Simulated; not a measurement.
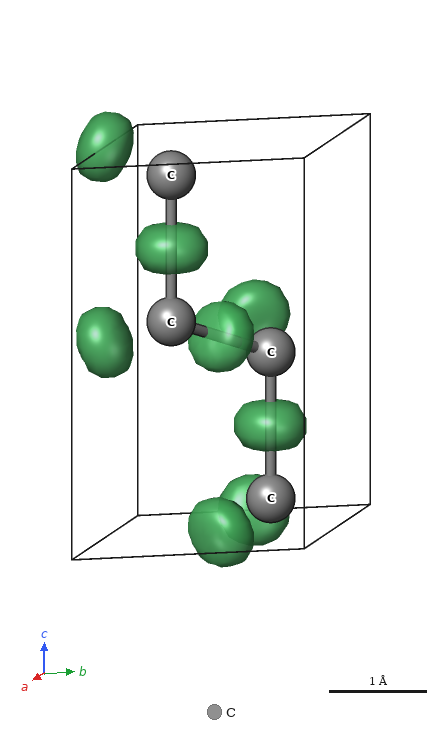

C. Isosurface of the ELF at 0.85 (green), seen slightly off an axis. Core shells and regions of very low density are left out. Sticks mark near contacts.

Space group P6₃/mmc.

Level of theory: Kohn-Sham DFT of a periodic cell, BHLYP, built-in PAW.

Core electrons are frozen (PAW), and the valence fields are smoothed inside the atomic spheres.

Question: Describe the localisation domains.

Answer: The surface consists of eight regions between bonded C–C atoms (shared pairs), counted in one cell of 4 atoms. Regions shared between cells count once. Profiles from the grid: C–C (1.53 Å): the ELF peaks at about 0.95 between the atoms (a shared electron pair).

The BHLYP cell relaxation behind this (4 atoms in its input) took 34 s of wall time on 2 threads of Arm Neoverse V1, with a peak memory of 0.53 GiB. The host was shared with other jobs. The program was a development build.
